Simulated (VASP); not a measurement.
**Which native defect does TiAs form most easily?**

Wanted: a map of the native defects of TiAs, all in one supercell and at one level. The start is a cell from a database of measured crystal structures.

Main program and level: VASP 6.6.1; PBEsol; plane waves and PAW (As, Ti), in the first sound run; inputs show where later runs differ.

The database entry behind the starting cell differs from later determinations by our own check (an axis about 2.0 % long against later determinations), so it need not match the best structure at ambient conditions.

### 1. The host crystal

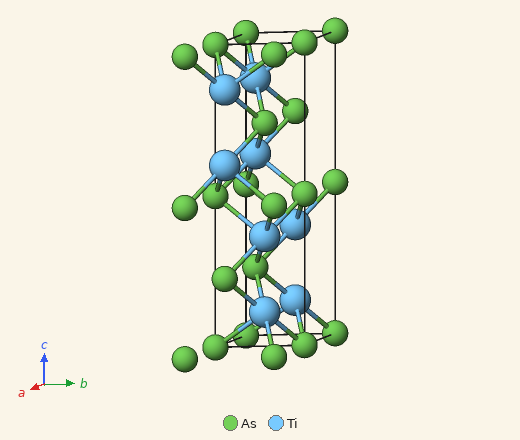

The starting structure, seen slightly off an axis (arsenic green, titanium blue). 2×1×1 cells are drawn. Bonds to atoms that aren't drawn are left out. Some periodic images of atoms are drawn too.

As a file:

```xyz
8
Lattice="3.6500 0.0000 0.0000 -1.8250 3.1610 0.0000 0.0000 0.0000 12.3000" Properties=species:S:1:pos:R:3 pbc="T T T"
As    1.8250    1.0537    3.0750
As    0.0000    2.1073    9.2250
As    0.0000    0.0000    6.1500
As    0.0000    0.0000    0.0000
Ti    1.8250    1.0537   10.7625
Ti    0.0000    2.1073    4.6125
Ti    1.8250    1.0537    7.6875
Ti    0.0000    2.1073    1.5375
```

### 2. Relaxing the host crystal

First cell and atoms are relaxed at a raised cutoff, so that later runs start from this functional's own cell.

INCAR

```
SYSTEM = TiAs
PREC = Accurate
ENCUT = 350
EDIFF = 1E-06
NELM = 120
ISMEAR = 0
SIGMA = 0.05
LREAL = .FALSE.
ALGO = Normal
GGA = PS
NBANDS = 26
LASPH = .TRUE.
LORBIT = 11
LWAVE = .FALSE.
LCHARG = .FALSE.
KPAR = 8
IBRION = 2
NSW = 40
ISIF = 3
EDIFFG = -0.02
POTIM = 0.4
```

POSCAR

```
TiAs
1.0
    3.6500000000      0.0000000000      0.0000000000
   -1.8250000000      3.1609927238      0.0000000000
    0.0000000000      0.0000000000     12.3000000000
As Ti
4 4
Direct
    0.6666666667      0.3333333333      0.2500000000
    0.3333333333      0.6666666667      0.7500000000
    0.0000000000      0.0000000000      0.5000000000
    0.0000000000      0.0000000000      0.0000000000
    0.6666666667      0.3333333333      0.8750000000
    0.3333333333      0.6666666667      0.3750000000
    0.6666666667      0.3333333333      0.6250000000
    0.3333333333      0.6666666667      0.1250000000
```

KPOINTS

```
Automatic mesh
0
Gamma
6 6 2
0 0 0
```

Potentials, in the order of the species: As and Ti (PBE family, release 64).

The run is started by

```bash
mpirun -np 8 vasp_std
```

Log:

```text
[banner, memory and clock lines left out]
running    8 mpi-ranks, on    1 nodes
 distrk:  each k-point on    1 cores,    8 groups
 distr:  one band on    1 cores,    1 groups

 POSCAR found type information on POSCAR AsTi
 POSCAR found :  2 types and       8 ions
|                                                                             |
|           W    W    AA    RRRRR   N    N  II  N    N   GGGG   !!!           |
|           W    W   A  A   R    R  NN   N  II  NN   N  G    G  !!!           |
|           W    W  A    A  R    R  N N  N  II  N N  N  G       !!!           |
|           W WW W  AAAAAA  RRRRR   N  N N  II  N  N N  G  GGG   !            |
|           WW  WW  A    A  R   R   N   NN  II  N   NN  G    G                |
|           W    W  A    A  R    R  N    N  II  N    N   GGGG   !!!           |
|                                                                             |
|     For optimal performance we recommend to set                             |
|       NCORE = 2 up to number-of-cores-per-socket                            |
|     NCORE specifies how many cores store one orbital (NPAR=cpu/NCORE).      |
|     This setting can greatly improve the performance of VASP for DFT.       |
|     The default, NCORE=1 might be grossly inefficient on modern             |
|     multi-core architectures or massively parallel machines. Do your        |
|     Unfortunately you need to use the default for GW and RPA                |
|     calculations (for HF NCORE is supported but not extensively tested      |
|     yet).                                                                   |
|                                                                             |

|                                                                             |
|               ----> ADVICE to this user running VASP <----                  |
|                                                                             |
|     You enforced a specific xc type in the INCAR file but a different       |
|     [... a line on the potential file left out ...]
|     I HOPE YOU KNOW WHAT YOU ARE DOING!                                     |
|                                                                             |

 LDA part: xc-table for (Slater+PW92), standard interpolation
 POSCAR, INCAR and KPOINTS ok, starting setup
 FFT: planning ... GRIDC
 FFT: planning ... GRID_SOFT
 FFT: planning ... GRID
 WAVECAR not read
 entering main loop
       N       E                     dE             d eps       ncg     rms          rms(c)
DAV:   1     0.166093668234E+03    0.16609E+03   -0.98946E+03   728   0.881E+02
DAV:   2    -0.384347201536E+02   -0.20453E+03   -0.19666E+03   754   0.222E+02
DAV:   3    -0.694144330659E+02   -0.30980E+02   -0.30358E+02  1064   0.809E+01
DAV:   4    -0.704768820496E+02   -0.10624E+01   -0.10593E+01   960   0.163E+01
DAV:   5    -0.704967954911E+02   -0.19913E-01   -0.19895E-01   976   0.222E+00    0.277E+01
DAV:   6    -0.615306741384E+02    0.89661E+01   -0.67941E+01  1018   0.438E+01    0.549E+00
DAV:   7    -0.611286918047E+02    0.40198E+00   -0.62856E+00  1038   0.156E+01    0.560E+00
DAV:   8    -0.610010875585E+02    0.12760E+00   -0.12947E+00  1018   0.688E+00    0.132E+00
DAV:   9    -0.609793182858E+02    0.21769E-01   -0.12253E-01  1022   0.225E+00    0.354E-01
DAV:  10    -0.609791092889E+02    0.20900E-03   -0.84603E-03  1048   0.471E-01    0.577E-02
DAV:  11    -0.609789797178E+02    0.12957E-03   -0.11733E-03   968   0.198E-01    0.431E-02
DAV:  12    -0.609789680181E+02    0.11700E-04   -0.29404E-04  1044   0.773E-02    0.219E-02
DAV:  13    -0.609789697666E+02   -0.17485E-05   -0.40090E-05   998   0.333E-02    0.107E-02
DAV:  14    -0.609789619847E+02    0.77819E-05   -0.82900E-06   966   0.168E-02    0.433E-03
DAV:  15    -0.609789619820E+02    0.27767E-08   -0.50615E-06   750   0.864E-03
   1 F= -.60978962E+02 E0= -.60975042E+02  d E =-.609790E+02
 curvature:   0.00 expect dE= 0.000E+00 dE for cont linesearch  0.000E+00
 trial: gam= 0.00000 g(F)=  0.109E+00 g(S)=  0.435E+00 ort = 0.000E+00 (trialstep = 0.100E+01)
 search vector abs. value=  0.543E+00
 bond charge predicted
       N       E                     dE             d eps       ncg     rms          rms(c)
DAV:   1    -0.615213986326E+02   -0.54244E+00   -0.14283E+01   728   0.218E+01    0.504E+00
DAV:   2    -0.612908068093E+02    0.23059E+00   -0.38960E-01   958   0.319E+00    0.317E+00
DAV:   3    -0.612058375215E+02    0.84969E-01   -0.33821E-01   760   0.267E+00    0.827E-01
DAV:   4    -0.612042952654E+02    0.15423E-02   -0.16808E-02   840   0.735E-01    0.443E-01
DAV:   5    -0.612047942493E+02   -0.49898E-03   -0.10363E-02   864   0.428E-01    0.237E-01
DAV:   6    -0.612038171442E+02    0.97711E-03   -0.44208E-03   864   0.327E-01    0.774E-02
DAV:   7    -0.612037968508E+02    0.20293E-04   -0.61427E-04   936   0.107E-01    0.455E-02
DAV:   8    -0.612037890161E+02    0.78347E-05   -0.48935E-05   906   0.325E-02    0.217E-02
DAV:   9    -0.612037810594E+02    0.79566E-05   -0.35492E-05   838   0.238E-02    0.191E-03
DAV:  10    -0.612037815402E+02   -0.48075E-06   -0.60889E-06   732   0.131E-02
   2 F= -.61203782E+02 E0= -.61201485E+02  d E =-.224820E+00
[... from here on, the cycles between the ionic steps are left out ...]
   3 F= -.61213710E+02 E0= -.61210814E+02  d E =-.234748E+00
   4 F= -.61326079E+02 E0= -.61324504E+02  d E =-.112369E+00
   5 F= -.61338354E+02 E0= -.61336759E+02  d E =-.124644E+00
   6 F= -.61338645E+02 E0= -.61337003E+02  d E =-.124935E+00
   7 F= -.61345001E+02 E0= -.61343270E+02  d E =-.635593E-02
   8 F= -.61349540E+02 E0= -.61347853E+02  d E =-.108946E-01
   9 F= -.61350757E+02 E0= -.61349011E+02  d E =-.121705E-02
 trial-energy change:   -0.001217  1 .order   -0.001214   -0.001556   -0.000872
 step:   2.2078(harm=  2.2078)  dis= 0.00143  next Energy=   -61.351309 (dE=-0.177E-02)
 bond charge predicted
       N       E                     dE             d eps       ncg     rms          rms(c)
DAV:   1    -0.613513278970E+02   -0.57056E-03   -0.36812E-02   728   0.938E-01    0.782E-02
DAV:   2    -0.613513650329E+02   -0.37136E-04   -0.17580E-03  1002   0.231E-01    0.490E-02
DAV:   3    -0.613513207267E+02    0.44306E-04   -0.13339E-04  1020   0.561E-02    0.117E-02
DAV:   4    -0.613513182028E+02    0.25239E-05   -0.23142E-05   976   0.269E-02    0.487E-03
DAV:   5    -0.613513177896E+02    0.41316E-06   -0.27803E-06   662   0.807E-03
  10 F= -.61351318E+02 E0= -.61349476E+02  d E =-.177773E-02
 curvature:  -1.15 expect dE=-0.177E-04 dE for cont linesearch -0.551E-08
 trial: gam= 0.01452 g(F)=  0.132E-04 g(S)=  0.213E-05 ort = 0.283E-05 (trialstep = 0.122E+01)
 search vector abs. value=  0.158E-04
 reached required accuracy - stopping structural energy minimisation
```

Elapsed: 73 s, on 8 MPI ranks of Intel Xeon Platinum 8259CL at 2.50GHz (Skylake/Cascade Lake), shared host; peak memory 2 GiB.

Lines that name or quote the potential files are left out of all logs, and their timing lines are given in words.

From OUTCAR (step 2):

```text
ion  position               nearest neighbor table
   1  0.667  0.333  0.250-   6 2.61   8 2.61   6 2.61   8 2.61   6 2.61   8 2.61
   2  0.333  0.667  0.750-   5 2.61   7 2.61   5 2.61   7 2.61   5 2.61   7 2.61
   3  0.000  0.000  0.500-   6 2.61   7 2.61   6 2.61   7 2.61   7 2.61   6 2.61
   4  0.000  0.000  0.000-   5 2.61   8 2.61   8 2.61   5 2.61   5 2.61   8 2.61
   5  0.667  0.333  0.875-   2 2.61   4 2.61   2 2.61   4 2.61   4 2.61   2 2.61   7 3.08
   6  0.333  0.667  0.375-   1 2.61   3 2.61   1 2.61   3 2.61   3 2.61   1 2.61   8 3.08
   7  0.667  0.333  0.625-   2 2.61   3 2.61   2 2.61   3 2.61   3 2.61   2 2.61   5 3.08
   8  0.333  0.667  0.125-   1 2.61   4 2.61   1 2.61   4 2.61   4 2.61   1 2.61   6 3.08

  LATTYP: Found a hexagonal cell.
 ALAT       =     3.6500000000
 C/A-ratio  =     3.3698630137

 Subroutine GETGRP returns: Found 24 space group operations
 (whereof 12 operations were pure point group operations)

The static configuration has the point symmetry D_3d.
 The point group associated with its full space group is D_6h.

 Found     14 irreducible k-points:

   k-points           NKPTS =     14   k-points in BZ     NKDIM =     14   number of bands    NBANDS=     26

   dimension x,y,z NGX =    24 NGY =   24 NGZ =   80
   dimension x,y,z NGXF=    48 NGYF=   48 NGZF=  160

   ENCUT  =  350.0 eV  25.72 Ry    5.07 a.u.   5.57  5.57 18.76*2*pi/ulx,y,z

   NELECT =      36.0000    total number of electrons

 k-points in reciprocal lattice and weights: Automatic mesh
   0.00000000  0.00000000  0.00000000       0.014
   0.16666667  0.00000000  0.00000000       0.083
   0.33333333  0.00000000  0.00000000       0.083
   0.50000000  0.00000000  0.00000000       0.042
   0.16666667  0.16666667  0.00000000       0.083
   0.33333333  0.16666667  0.00000000       0.167
   0.33333333  0.33333333  0.00000000       0.028
   0.00000000  0.00000000  0.50000000       0.014
   0.16666667  0.00000000  0.50000000       0.083
[...]
0.33333333  0.16666667  0.50000000       0.167
   0.33333333  0.33333333  0.50000000       0.028

 average (electrostatic) potential at core
       1 -48.8079       2 -48.8079       3 -48.9929       4 -48.9929       5 -24.6429
       6 -24.6429       7 -24.6429       8 -24.6429

 E-fermi :   5.3426

 k-point     1 :       0.0000    0.0000    0.0000
  band No.  band energies     occupation
    ...
     14       4.5360      2.00000
     15       5.0650      2.00000
     16       5.0650      2.00000
     17       5.1605      2.00000
     18       5.1605      2.00000
     19       5.7554      0.00000
     20       5.7554      0.00000
     21       5.8514      0.00000
     22       5.8514      0.00000
     23       6.0765      0.00000
    ...

 k-point     2 :       0.1667    0.0000    0.0000
  band No.  band energies     occupation
    ...
     14       3.5993      2.00000
     15       3.9566      2.00000
     16       4.4069      2.00000
     17       4.5413      2.00000
     18       5.1609      2.00000
     19       5.4532      0.00176
     20       5.6978      0.00000
     21       5.7116      0.00000
     22       5.8178      0.00000
     23       6.4706      0.00000
    ...

 k-point     3 :       0.3333    0.0000    0.0000
  band No.  band energies     occupation
    ...
     14       3.0251      2.00000
     15       3.3653      2.00000
     16       3.9798      2.00000
     17       4.0391      2.00000
     18       4.6610      2.00000
     19       5.6998      0.00000
     20       5.9370      0.00000
     21       6.1179      0.00000
     22       6.1587      0.00000
     23       6.5999      0.00000
    ...

  Total        0.0085993      0.0085993      0.0171649      0.0000000      0.0000000     -0.0000000
  in kB        0.1027174      0.1027174      0.2050333      0.0000000      0.0000000     -0.0000000
  external PRESSURE =       0.1368227 kB  Pullay stress =       0.0000000 kB

  energy-cutoff  :      350.00
  volume of cell :      134.13
      direct lattice vectors                 reciprocal lattice vectors
     3.598402253  0.000000000  0.000000000     0.277901115  0.160446284 -0.000000000
    -1.799201127  3.116307764 -0.000000000    -0.000000000  0.320892568  0.000000000
     0.000000000 -0.000000000 11.961272215    -0.000000000  0.000000000  0.083603147

 POSITION                                       TOTAL-FORCE (eV/Angst)
 -----------------------------------------------------------------------------------
      1.79920      1.03877      2.99032         0.000000      0.000000     -0.000000
     -0.00000      2.07754      8.97095        -0.000000     -0.000000      0.000000
      0.00000     -0.00000      5.98064         0.000000      0.000000      0.000000
      0.00000      0.00000     -0.00000         0.000000      0.000000      0.000000
      1.79920      1.03877     10.55738         0.000000     -0.000000      0.009252
     -0.00000      2.07754      4.57674        -0.000000      0.000000      0.009252
      1.79920      1.03877      7.38453         0.000000     -0.000000     -0.009252
     -0.00000      2.07754      1.40389         0.000000      0.000000     -0.009252
 -----------------------------------------------------------------------------------
    total drift:                                0.000000      0.000000     -0.000000

  FREE ENERGIE OF THE ION-ELECTRON SYSTEM (eV)
  ---------------------------------------------------
  free  energy   TOTEN  =       -61.3513177896 eV

  energy  without entropy=      -61.3476332319  energy(sigma->0) =      -61.34947551

 reached required accuracy - stopping structural energy minimisation

 total charge
# of ion       s       p       d       tot
------------------------------------------
    1        1.213   1.611   0.044   2.868
    2        1.213   1.611   0.044   2.868
    3        1.216   1.700   0.063   2.979
    4        1.216   1.700   0.063   2.979
    5        0.402   0.615   2.602   3.619
    6        0.402   0.615   2.602   3.619
    7        0.402   0.615   2.602   3.619
    8        0.402   0.615   2.602   3.619
--------------------------------------------------
tot          6.465   9.082  10.624  26.171

[... 3 further parts left out ...]
```

The k-mesh is coarse for a metal. The PAW data sets were made with PBE, which is usual practice but a small mismatch for other functionals. The data set Ti keeps the semicore shell frozen, which is cheaper and a little less accurate. The run keeps the 24 symmetry operations of its start, so it cannot find a distortion of lower symmetry.

Step by step:

| step | energy less that of the first step (eV) | largest force (eV/Å) | pressure (GPa) | volume (Å³) |
| --- | --- | --- | --- | --- |
| 1 | 0.0000 | 0.8390 | -6.18 | 141.91 |
| 2 | -0.2248 | 0.9161 | 3.66 | 130.96 |
| 3 | -0.2347 | 0.9246 | 1.78 | 132.71 |
| 4 | -0.3471 | 0.3312 | 1.70 | 132.45 |
| 5 | -0.3594 | 0.0618 | 1.80 | 132.35 |
| 6 | -0.3597 | 0.0145 | 1.82 | 132.33 |
| 7 | -0.3660 | 0.0173 | -1.27 | 135.39 |
| 8 | -0.3706 | 0.0161 | -0.09 | 134.17 |
| 9 | -0.3718 | 0.0132 | -0.04 | 134.15 |
| 10 | -0.3724 | 0.0093 | 0.01 | 134.13 |

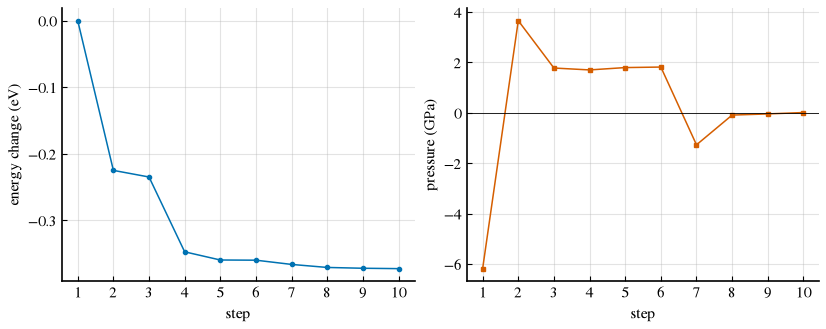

Energy and pressure along the relaxation.

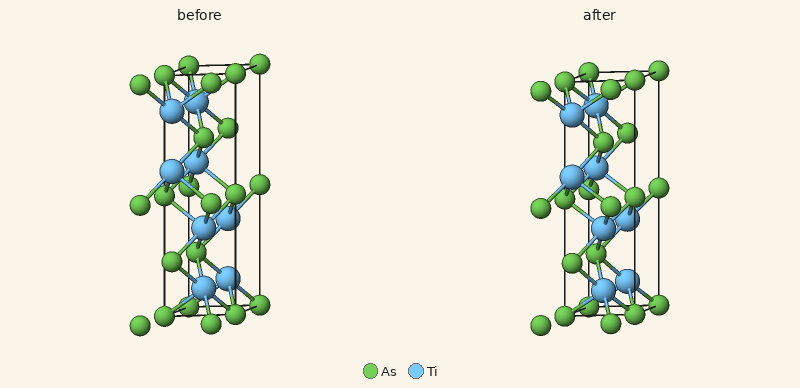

Before and after, at one scale. Bonds to atoms that aren't drawn are left out.

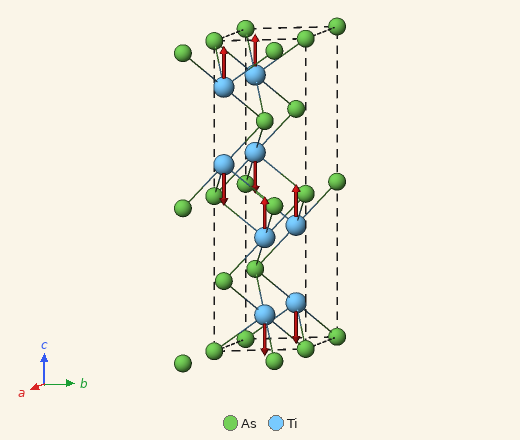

Displacements in the relaxation, exaggerated, measured against the changing cell; the longest in the cell stands for 0.09 Å. Bonds to atoms that aren't drawn are left out. 2×1×1 cells are drawn. Some periodic images of atoms are drawn too.

| conventional cell, symmetrised | before | after | change |
| --- | --- | --- | --- |
| a (Å) | 3.650 | 3.598 | -1.4 % |
| b (Å) | 3.650 | 3.598 | -1.4 % |
| c (Å) | 12.300 | 11.961 | -2.8 % |
| volume (Å³/atom) | 17.74 | 16.77 | -5.5 % |

The atoms that moved most (Å, as changes of fractional coordinates times the final cell):

| atom | dx | dy | dz | length |
| --- | --- | --- | --- | --- |
| Ti5 | 0.000 | 0.000 | 0.091 | 0.091 |
| Ti6 | 0.000 | 0.000 | 0.091 | 0.091 |
| Ti7 | 0.000 | 0.000 | -0.091 | 0.091 |
| Ti8 | 0.000 | 0.000 | -0.091 | 0.091 |

Final coordinates:

```xyz
8
Lattice="3.5984 0.0000 0.0000 -1.7992 3.1163 0.0000 0.0000 0.0000 11.9613" Properties=species:S:1:pos:R:3 pbc="T T T"
As    1.7992    1.0388    2.9903
As    0.0000    2.0775    8.9710
As    0.0000    0.0000    5.9806
As    0.0000    0.0000    0.0000
Ti    1.7992    1.0388   10.5574
Ti    0.0000    2.0775    4.5767
Ti    1.7992    1.0388    7.3845
Ti    0.0000    2.0775    1.4039
```

Numbers from this step:

```
electronic steps        : 80
electrons               : 36
free energy (TOTEN)     : -61.3513 eV
energy at zero smearing : -61.3495 eV
Fermi energy            : 5.343 eV
metallic                : yes
```

The run ended after 10 ionic steps, 0.372 eV below its first step, once forces and stress met EDIFFG = -0.02.

[end of part 1 of 8]

[Lines on the potential files, build, host, timing and source positions are cut from VASP's logs without a mark.]

[Logs are printed without paths, hosts, clocks, repeated set-up lines and the standing remarks that a program may print on its own settings, such as how far it seeks lower states.]

[Hosts, paths, dates, database ids (printed as entryN), source tags and the programs' standing remarks are cut or masked in the printed files.]

[Runs that stopped without an error message from VASP are left out.]

[In band tables of VASP the shares of atoms and orbitals are scaled to a sum of 1 inside the atoms' spheres.]
